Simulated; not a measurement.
## Run report: CH5FO2Si, geometry relaxation

CH5FO2Si, SMILES OC[SiH](O)F, computed with RKS PBE-D4/def2-SVP.

The geometry: force-field start. Figures and captions count atoms from 1; the log counts them from 0 in places.

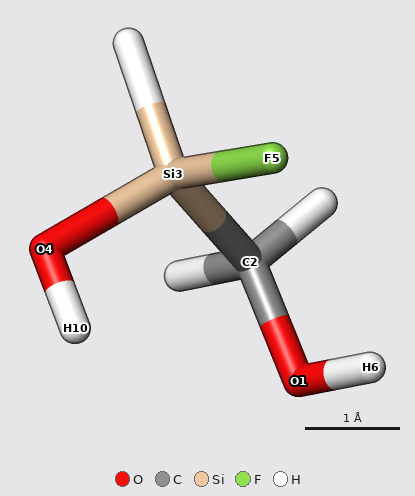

Figure 1. The input geometry (stick view, seen at a tilt; atoms are numbered from 1 in the order of the input). Bond lengths as drawn: C–H 1.07 to 1.11 Å, C–O 1.40 Å, C–Si 1.88 Å, F–Si 1.58 Å, H–O 0.99 to 1.05 Å, H–Si 1.55 Å and O–Si 1.72 Å.

### Input
```yaml
crystal:
  periodic: [false, false, false]
  atoms:
    - {symbol: O, position_ang: [-1.213300, -1.160700, -0.802600]}
    - {symbol: C, position_ang: [-0.362400, -0.945200, 0.291000]}
    - {symbol: Si, position_ang: [0.558100, 0.687300, 0.386600]}
    - {symbol: O, position_ang: [1.614000, 0.981100, -0.936200]}
    - {symbol: F, position_ang: [-0.509800, 1.845800, 0.412400]}
    - {symbol: H, position_ang: [-1.965600, -0.431300, -0.721200]}
    - {symbol: H, position_ang: [0.391000, -1.760500, 0.242700]}
    - {symbol: H, position_ang: [-0.901000, -1.066400, 1.202700]}
    - {symbol: H, position_ang: [1.419700, 0.769200, 1.671900]}
    - {symbol: H, position_ang: [1.052600, 1.029500, -1.744400]}
basis:
  gaussian: {orbitals: def2-SVP}
hamiltonian: {xc: pbe, dispersion: d4}
relax: {f_tol: 0.03, max_steps: 200}
```

Run on 4 CPU threads, shared host.

Launch command:
```bash
dft run in.yaml --threads 4 --pin off --events-out ev --progress --plain --max-ram 10444MiB
```

### Output
```
Functional definition: PBE
  name "PBE"
  cite "Perdew, Burke & Ernzerhof, Phys. Rev. Lett. 77, 3865 (1996) doi:10.1103/PhysRevLett.77.3865"
  parent pbe
  parameter kappa = 0.804
  parameter beta = 0.06672455060314922
  exchange = pbe_x(kappa = kappa, mu = beta*pi^2/3)
  correlation = pbe_c(beta = beta)
1078 factors; their error is unknown
mean field evaluation 1: about -15777.2082 eV, gradient 7.6e1 eV
mean field evaluation 2: about -15743.6711 eV, gradient 1.5e2 eV
mean field evaluation 4: about -15787.8906 eV, gradient 9.1e0 eV
mean field evaluation 8: about -15788.0480 eV, gradient 1.8e-1 eV
mean field evaluation 16: about -15787.9844 eV, gradient 1.3e-4 eV
mean field -15787.98444672 eV, -580.1977269368 hartree, gradient 1.4e-5 eV, S^2 0.000000; 0 other end points of the search recorded, 0 dependent functions left out
the calculation of the forces begins
reference -15787.98447920 eV, -580.1977281303 hartree; 25, 25 occupied and 74, 74 virtual orbitals, 1078 factors
relax step   1: F+E_penalty+E_count = -15788.16614887 eV  Δ(F+E_penalty+E_count) = +0.000e0 eV  max|allowed force component| = 3.141e0 eV/Å  Δτ_max = 0.0000 Å  (27 SCF iters, accepted)
these checks for a lower state are left out or cut short: starts, cluster_reference, orbital_swaps, neighbouring_geometries, increment
1078 factors; their error is unknown
mean field -15788.28921669 eV, -580.2089270267 hartree, gradient 7.8e-6 eV, S^2 0.000000; 0 other end points of the search recorded, 0 dependent functions left out
[... from here on the field's lines of each further geometry are left out, up to the last ...]
relax step   2: F+E_penalty+E_count = -15788.47090031 eV  Δ(F+E_penalty+E_count) = -3.048e-1 eV  max|allowed force component| = 1.689e0 eV/Å  Δτ_max = 0.0782 Å  (28 SCF iters, accepted)
relax step   3: F+E_penalty+E_count = -15788.56398379 eV  Δ(F+E_penalty+E_count) = -9.308e-2 eV  max|allowed force component| = 5.002e-1 eV/Å  Δτ_max = 0.1368 Å  (28 SCF iters, accepted)
relax step   4: F+E_penalty+E_count = -15788.58478898 eV  Δ(F+E_penalty+E_count) = -2.081e-2 eV  max|allowed force component| = 2.037e-1 eV/Å  Δτ_max = 0.0743 Å  (28 SCF iters, accepted)
relax step   5: F+E_penalty+E_count = -15788.59730108 eV  Δ(F+E_penalty+E_count) = -1.251e-2 eV  max|allowed force component| = 2.193e-1 eV/Å  Δτ_max = 0.1027 Å  (28 SCF iters, accepted)
relax step   6: F+E_penalty+E_count = -15788.60041342 eV  Δ(F+E_penalty+E_count) = -3.112e-3 eV  max|allowed force component| = 8.378e-2 eV/Å  Δτ_max = 0.0452 Å  (29 SCF iters, accepted)
relax step   7: F+E_penalty+E_count = -15788.60219901 eV  Δ(F+E_penalty+E_count) = -1.786e-3 eV  max|allowed force component| = 4.449e-2 eV/Å  Δτ_max = 0.0437 Å  (28 SCF iters, accepted)
relax step   8: F+E_penalty+E_count = -15788.60561366 eV  Δ(F+E_penalty+E_count) = -3.415e-3 eV  max|allowed force component| = 1.962e-1 eV/Å  Δτ_max = 0.1449 Å  (27 SCF iters, accepted)
relax step   9: F+E_penalty+E_count = -15788.60875724 eV  Δ(F+E_penalty+E_count) = -3.144e-3 eV  max|allowed force component| = 1.298e-1 eV/Å  Δτ_max = 0.0414 Å  (28 SCF iters, accepted)
relax step  10: F+E_penalty+E_count = -15788.61170100 eV  Δ(F+E_penalty+E_count) = -2.944e-3 eV  max|allowed force component| = 1.482e-1 eV/Å  Δτ_max = 0.0906 Å  (28 SCF iters, accepted)
relax step  11: F+E_penalty+E_count = -15788.61314018 eV  Δ(F+E_penalty+E_count) = -1.439e-3 eV  max|allowed force component| = 1.012e-1 eV/Å  Δτ_max = 0.0476 Å  (29 SCF iters, accepted)
relax step  12: F+E_penalty+E_count = -15788.61415381 eV  Δ(F+E_penalty+E_count) = -1.014e-3 eV  max|allowed force component| = 6.388e-2 eV/Å  Δτ_max = 0.0370 Å  (29 SCF iters, accepted)
relax step  13: F+E_penalty+E_count = -15788.61447534 eV  Δ(F+E_penalty+E_count) = -3.215e-4 eV  max|allowed force component| = 3.024e-2 eV/Å  Δτ_max = 0.0347 Å  (28 SCF iters, accepted)
the calculation of the forces begins
reference -15788.42839029 eV, -580.2140415620 hartree; 25, 25 occupied and 74, 74 virtual orbitals, 1078 factors
relax step  14: F+E_penalty+E_count = -15788.61455117 eV  Δ(F+E_penalty+E_count) = -7.583e-5 eV  max|allowed force component| = 1.627e-2 eV/Å  Δτ_max = 0.0081 Å  (30 SCF iters, accepted)
1078 factors; their error is unknown
mean field evaluation 128: about -15788.4284 eV, gradient 3.6e-5 eV
```

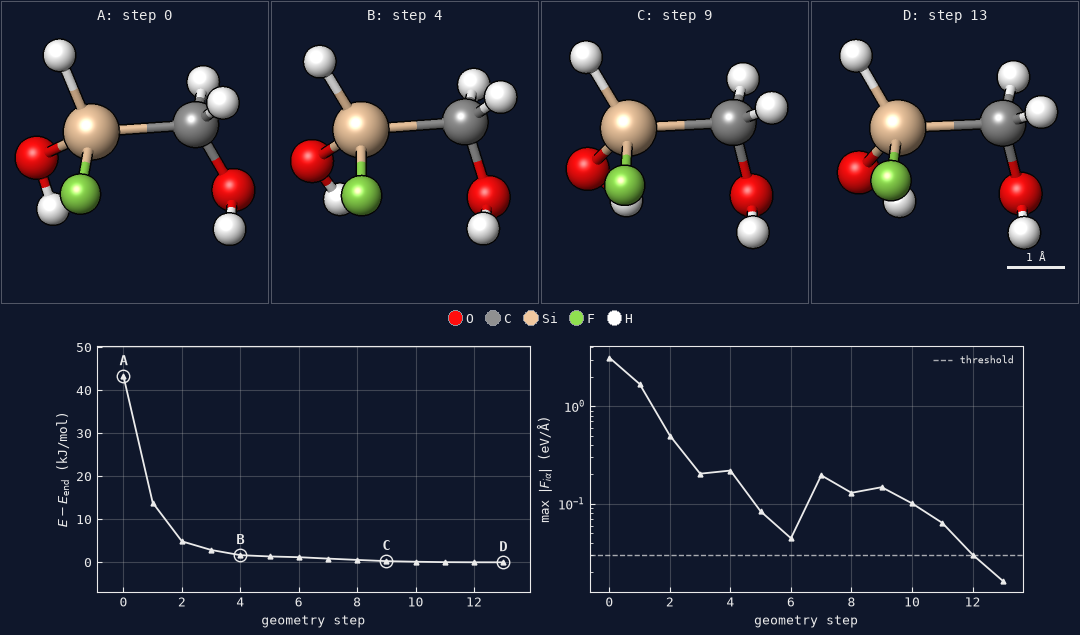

Figure 2. Frames of the relaxation (ball-and-stick view, seen at a tilt) above the curves, on which the letters mark them (the first geometry is step 0 here and step 1 in the log).

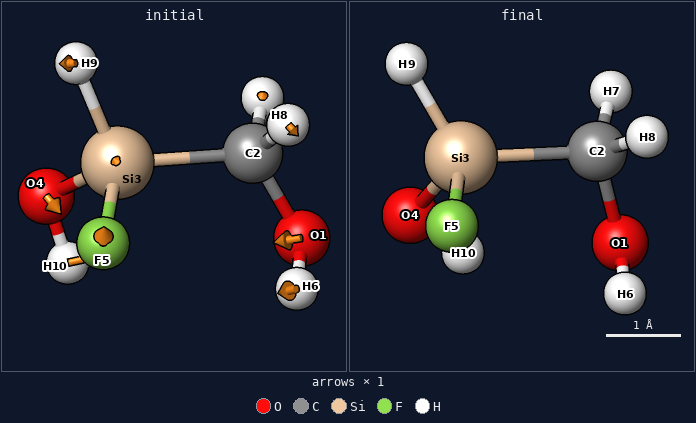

Figure 3. Before (left) and after (right) the relaxation, at one scale (ball-and-stick view, seen at a tilt). The orange arrows give the displacements, at true length. After 13 geometry steps the energy has fallen by 43.3 kJ/mol. The largest force component goes from 3.1 to 0.016 eV/Å. The largest move after the best rigid fit is that of H10, 0.66 Å. By element the largest moves are H 0.66 Å, O 0.45 Å, F 0.40 Å, Si 0.13 Å, C 0.06 Å. Distances before and after: O1–H6 1.051 → 0.976 Å, Si3–F5 1.576 → 1.646 Å, Si3–H9 1.550 → 1.493 Å, Si3–O4 1.718 → 1.665 Å. Among the angles that change: O1–C2–Si3 118.1° → 106.2°, C2–Si3–O4 114.3° → 104.0°, C2–Si3–H9 111.2° → 118.9°. (Atoms are counted from 1 in the order of the input.)

```
mean field -15788.42835882 eV, -580.2140404054 hartree, gradient 1.7e-5 eV, S^2 0.000000; 1 other end points of the search recorded, 0 dependent functions left out
the calculation of the forces begins
reference -15788.42839029 eV, -580.2140415620 hartree; 25, 25 occupied and 74, 74 virtual orbitals, 1078 factors
Total energy: -15788.61458264 eV, -580.2208840047 hartree
Atom 0 at    -0.869646    -0.927545    -1.018094 Å, force    -0.016268     0.008516     0.003538 eV/Å
Atom 1 at    -0.314811    -0.915998     0.315988 Å, force     0.003275     0.003642    -0.005010 eV/Å
Atom 2 at     0.577814     0.752446     0.504254 Å, force     0.002714    -0.004575     0.003232 eV/Å
Atom 3 at     1.243849     1.026045    -0.997214 Å, force    -0.001738    -0.003361    -0.000693 eV/Å
Atom 4 at    -0.585922     1.870968     0.826680 Å, force    -0.003026     0.003112    -0.002308 eV/Å
Atom 5 at    -1.664978    -0.361538    -1.000137 Å, force     0.015239    -0.010174    -0.002125 eV/Å
Atom 6 at     0.416967    -1.751128     0.360927 Å, force    -0.002101     0.001424     0.001269 eV/Å
Atom 7 at    -1.081415    -1.128427     1.096240 Å, force     0.000714    -0.002180    -0.000237 eV/Å
Atom 8 at     1.626516     0.895763     1.557175 Å, force     0.002435     0.000329     0.002153 eV/Å
Atom 9 at     0.734924     0.488214    -1.642921 Å, force    -0.001245     0.003267     0.000182 eV/Å
Dipole moment:    -0.245324    -0.338995     0.090986 e Å
```

### Trajectory as extended XYZ (Å, eV, eV/Å), 14 frames, from step=1 to step=14
```
10
Properties=species:S:1:pos:R:3:forces:R:3 step=1 energy=-15788.16615
O    -1.2133   -1.1607   -0.8026   -2.5530   2.1986  -0.7407
C    -0.3624   -0.9452    0.2910    1.0206  -0.1558  -0.8531
Si    0.5581    0.6873    0.3866    3.1408  -1.2695  -0.1610
O     1.6140    0.9811   -0.9362   -1.1137  -0.1957   0.5496
F    -0.5098    1.8458    0.4124   -1.8644   1.8168   0.0498
H    -1.9656   -0.4313   -0.7212    1.9056  -1.9600  -0.3350
H     0.3910   -1.7605    0.2427    0.1240  -0.0011   0.2063
H    -0.9010   -1.0664    1.2027   -0.6827  -0.3206   1.8212
H     1.4197    0.7692    1.6719   -0.4010  -0.0595  -0.6903
H     1.0526    1.0295   -1.7444    0.4237  -0.0532   0.1533
10
Properties=species:S:1:pos:R:3:forces:R:3 step=2 energy=-15788.47090
O    -1.2172   -1.0877   -0.8305   -0.8615   0.8445  -0.1120
C    -0.3599   -0.9479    0.2967    0.2668  -0.0357  -0.2281
Si    0.5609    0.6947    0.3981    1.6890  -0.7495  -0.3725
O     1.5977    0.9809   -0.9190   -0.8242  -0.1610   0.3352
F    -0.5540    1.8480    0.4161   -1.0629   0.9936   0.0490
H    -1.9428   -0.4087   -0.7237    0.7607  -0.7109  -0.1251
H     0.4073   -1.7503    0.2203   -0.0335  -0.0313   0.0443
H    -0.8875   -1.1183    1.2523   -0.1826  -0.1582   0.4432
H     1.4115    0.7825    1.6386   -0.0795   0.0374  -0.1628
H     1.0673    0.9558   -1.7461    0.3276  -0.0290   0.1289
10
Properties=species:S:1:pos:R:3:forces:R:3 step=3 energy=-15788.56398
O    -1.2024   -0.9950   -0.8474    0.5002  -0.3551   0.0288
C    -0.3437   -0.9559    0.3023   -0.0582  -0.0723   0.1044
Si    0.5619    0.7024    0.4193    0.2152  -0.1259  -0.1959
O     1.5514    0.9744   -0.9047   -0.4249  -0.0939  -0.2034
F    -0.6338    1.8317    0.4241   -0.1009   0.0462   0.0612
H    -1.8750   -0.3157   -0.7192   -0.3830   0.4097   0.1128
H     0.4099   -1.7663    0.1772   -0.0499   0.0389  -0.0377
H    -0.8702   -1.1978    1.2676   -0.0031   0.0381  -0.1964
H     1.4207    0.8520    1.6294    0.0147   0.0861   0.0420
H     1.0644    0.8190   -1.7459    0.2899   0.0282   0.2841
10
Properties=species:S:1:pos:R:3:forces:R:3 step=4 energy=-15788.58479
O    -1.1810   -0.9509   -0.8562    0.1867  -0.1040   0.0252
C    -0.3329   -0.9616    0.3027   -0.0672  -0.0569   0.1474
Si    0.5653    0.6998    0.4270   -0.1381   0.0818  -0.0175
O     1.5268    0.9755   -0.9061   -0.1423  -0.0535  -0.1501
F    -0.6667    1.8047    0.4399    0.0998  -0.1185   0.0447
H    -1.8586   -0.2704   -0.7002   -0.0945   0.1346   0.0493
H     0.4141   -1.7731    0.1563   -0.0519   0.0061  -0.0222
H    -0.8792   -1.2224    1.2522    0.0626   0.0464  -0.2037
H     1.4269    0.9022    1.6272    0.0179   0.0518   0.0323
H     1.0685    0.7451   -1.7399    0.1272   0.0121   0.0946
10
Properties=species:S:1:pos:R:3:forces:R:3 step=5 energy=-15788.59730
O    -1.1379   -0.8900   -0.8707    0.0124  -0.0011   0.0324
C    -0.3165   -0.9717    0.3076   -0.0288  -0.0423   0.0683
Si    0.5628    0.6978    0.4444   -0.1323   0.1376   0.0070
O     1.4795    0.9708   -0.9182   -0.0779  -0.0646  -0.2168
F    -0.7093    1.7602    0.4786    0.1353  -0.1268   0.0174
H    -1.7998   -0.1937   -0.6924    0.0091   0.0055  -0.0128
H     0.4104   -1.7958    0.1401   -0.0132   0.0252   0.0030
H    -0.8940   -1.2495    1.2269    0.0229   0.0159  -0.0895
H     1.4378    0.9766    1.6238   -0.0135  -0.0080  -0.0283
H     1.0504    0.6440   -1.7373    0.0861   0.0586   0.2193
10
Properties=species:S:1:pos:R:3:forces:R:3 step=6 energy=-15788.60041
O    -1.1142   -0.8777   -0.8795    0.0038   0.0087   0.0034
C    -0.3132   -0.9719    0.3133   -0.0075  -0.0160   0.0059
Si    0.5624    0.6995    0.4505   -0.0838   0.0468   0.0543
O     1.4534    0.9709   -0.9277    0.0376   0.0142  -0.0463
F    -0.7175    1.7456    0.5061    0.0593  -0.0263   0.0041
H    -1.7676   -0.1696   -0.7130    0.0121  -0.0188  -0.0054
H     0.4135   -1.7960    0.1514   -0.0069  -0.0010  -0.0005
H    -0.9109   -1.2532    1.2153    0.0150   0.0137  -0.0231
H     1.4527    0.9902    1.6140   -0.0071  -0.0079  -0.0122
H     1.0247    0.6110   -1.7274   -0.0225  -0.0134   0.0197
10
Properties=species:S:1:pos:R:3:forces:R:3 step=7 energy=-15788.60220
O    -1.0878   -0.8753   -0.8935   -0.0225   0.0407  -0.0027
C    -0.3103   -0.9689    0.3157    0.0030   0.0010  -0.0199
Si    0.5610    0.7044    0.4598    0.0253  -0.0181  -0.0180
O     1.4305    0.9679   -0.9358    0.0349   0.0400   0.0298
F    -0.7123    1.7520    0.5351   -0.0052   0.0231   0.0056
H    -1.7461   -0.1682   -0.7400    0.0168  -0.0445  -0.0108
H     0.4172   -1.7941    0.1658    0.0075   0.0000   0.0121
H    -0.9256   -1.2476    1.2041   -0.0137  -0.0061   0.0137
H     1.4682    0.9908    1.6101   -0.0030  -0.0041  -0.0005
H     0.9887    0.5878   -1.7184   -0.0432  -0.0320  -0.0094
10
Properties=species:S:1:pos:R:3:forces:R:3 step=8 energy=-15788.60561
O    -0.9955   -0.8667   -0.9479   -0.0624   0.0979   0.1087
C    -0.3048   -0.9524    0.3219   -0.0341  -0.0222  -0.0910
Si    0.5650    0.7210    0.4878    0.1711  -0.0638  -0.1962
O     1.3574    0.9657   -0.9632   -0.1217  -0.0507   0.0262
F    -0.6832    1.7814    0.6387   -0.0878   0.1139   0.0164
H    -1.6995   -0.1939   -0.8328    0.1030  -0.1303  -0.0227
H     0.4336   -1.7767    0.2252   -0.0263  -0.0003   0.0110
H    -0.9863   -1.2278    1.1610    0.0096   0.0068  -0.0083
H     1.5279    0.9848    1.5979   -0.0043  -0.0143  -0.0061
H     0.8688    0.5134   -1.6858    0.0530   0.0630   0.1620
10
Properties=species:S:1:pos:R:3:forces:R:3 step=9 energy=-15788.60876
O    -0.9768   -0.8807   -0.9598   -0.0060   0.0621   0.1030
C    -0.3050   -0.9471    0.3223   -0.0740  -0.0290  -0.1160
Si    0.5664    0.7268    0.4876    0.1269  -0.0068  -0.0593
O     1.3462    0.9762   -0.9668   -0.1298  -0.0563  -0.0182
F    -0.6680    1.8037    0.6637   -0.0133   0.0212   0.0021
H    -1.6962   -0.2250   -0.8597    0.0376  -0.0691  -0.0168
H     0.4291   -1.7774    0.2463    0.0002   0.0203   0.0261
H    -1.0006   -1.2113    1.1538    0.0165   0.0135  -0.0137
H     1.5446    0.9658    1.5913   -0.0236  -0.0068  -0.0101
H     0.8435    0.5179   -1.6758    0.0655   0.0511   0.1030
10
Properties=species:S:1:pos:R:3:forces:R:3 step=10 energy=-15788.61170
O    -0.9327   -0.8967   -0.9913   -0.0012   0.0635   0.1482
C    -0.3072   -0.9303    0.3167   -0.0585  -0.0445  -0.0956
Si    0.5779    0.7372    0.4950   -0.0551   0.0935   0.0205
O     1.3115    0.9926   -0.9794   -0.0732  -0.0408  -0.0197
F    -0.6331    1.8357    0.7256    0.0893  -0.0544  -0.0017
H    -1.7002   -0.2939   -0.9184    0.0828  -0.0613  -0.0091
H     0.4290   -1.7630    0.2923   -0.0271   0.0135   0.0015
H    -1.0321   -1.1714    1.1297    0.0169   0.0038  -0.0339
H     1.5811    0.9338    1.5864   -0.0284  -0.0071  -0.0376
H     0.7890    0.5047   -1.6538    0.0546   0.0338   0.0274
10
Properties=species:S:1:pos:R:3:forces:R:3 step=11 energy=-15788.61314
O    -0.8998   -0.9043   -1.0038   -0.0406   0.0376   0.1012
C    -0.3087   -0.9261    0.3193   -0.0410  -0.0323  -0.0886
Si    0.5770    0.7427    0.4984   -0.0063   0.0919   0.0418
O     1.2836    1.0035   -0.9879   -0.0676  -0.0378  -0.0046
F    -0.6140    1.8531    0.7656    0.0653  -0.0661  -0.0107
H    -1.6815   -0.3188   -0.9516    0.0630  -0.0509  -0.0130
H     0.4239   -1.7626    0.3224   -0.0197   0.0307   0.0067
H    -1.0554   -1.1566    1.1152    0.0181   0.0076  -0.0283
H     1.6001    0.9192    1.5732   -0.0160  -0.0023  -0.0191
H     0.7581    0.4987   -1.6479    0.0449   0.0217   0.0145
10
Properties=species:S:1:pos:R:3:forces:R:3 step=12 energy=-15788.61415
O    -0.8838   -0.9146   -1.0123    0.0278   0.0009   0.0639
C    -0.3112   -0.9194    0.3175   -0.0426  -0.0490  -0.0609
Si    0.5780    0.7489    0.5031   -0.0012   0.0467  -0.0056
O     1.2612    1.0164   -0.9927   -0.0285  -0.0232   0.0103
F    -0.6012    1.8612    0.7993    0.0342  -0.0260  -0.0010
H    -1.6731   -0.3415   -0.9771   -0.0001   0.0023  -0.0063
H     0.4190   -1.7573    0.3415   -0.0051   0.0229   0.0062
H    -1.0703   -1.1424    1.1028    0.0172   0.0113  -0.0059
H     1.6177    0.9099    1.5629   -0.0126  -0.0013   0.0012
H     0.7471    0.4876   -1.6422    0.0110   0.0154  -0.0018
10
Properties=species:S:1:pos:R:3:forces:R:3 step=13 energy=-15788.61448
O    -0.8679   -0.9292   -1.0188    0.0134   0.0016   0.0302
C    -0.3143   -0.9162    0.3170   -0.0068  -0.0074  -0.0232
Si    0.5790    0.7517    0.5045   -0.0051  -0.0010  -0.0096
O     1.2431    1.0243   -0.9985   -0.0039   0.0076   0.0168
F    -0.5860    1.8692    0.8271    0.0042   0.0020  -0.0028
H    -1.6600   -0.3592   -1.0038   -0.0017  -0.0035   0.0040
H     0.4165   -1.7525    0.3647   -0.0105   0.0091  -0.0052
H    -1.0824   -1.1263    1.0966    0.0022  -0.0017  -0.0059
H     1.6275    0.8952    1.5577    0.0040   0.0009  -0.0040
H     0.7278    0.4919   -1.6436    0.0041  -0.0077  -0.0003
10
Properties=species:S:1:pos:R:3:forces:R:3 step=14 energy=-15788.61455
O    -0.8696   -0.9275   -1.0181   -0.0163   0.0085   0.0035
C    -0.3148   -0.9160    0.3160    0.0033   0.0036  -0.0050
Si    0.5778    0.7524    0.5043    0.0027  -0.0046   0.0032
O     1.2438    1.0260   -0.9972   -0.0017  -0.0034  -0.0007
F    -0.5859    1.8710    0.8267   -0.0030   0.0031  -0.0023
H    -1.6650   -0.3615   -1.0001    0.0152  -0.0102  -0.0021
H     0.4170   -1.7511    0.3609   -0.0021   0.0014   0.0013
H    -1.0814   -1.1284    1.0962    0.0007  -0.0022  -0.0002
H     1.6265    0.8958    1.5572    0.0024   0.0003   0.0022
H     0.7349    0.4882   -1.6429   -0.0012   0.0033   0.0002
```

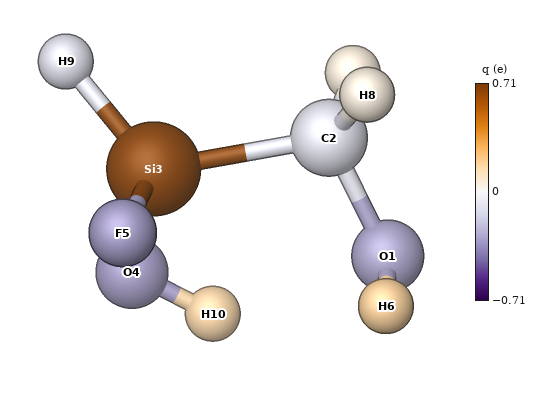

Figure 4. Mulliken charges, as the colour of each atom (ball-and-stick view, seen at a tilt; atoms are numbered from 1 in the order of the input). By element: O −0.35 to −0.31, C −0.09, Si +0.68, F −0.31 and H −0.10 to +0.18 e.

### Key numbers

- outcome: converged
- total energy: −15788.6146 eV
- mean-field energy: −15788.4284 eV
- dispersion energy: −0.1862 eV
- SCF solution under orbital rotations: stable
- largest force (length of the vector) at the end: 0.019 eV/Å
- dipole moment: 2.06 D
- wall time: 12 s (CPU time 37 s)
- peak memory: 0.17 GiB
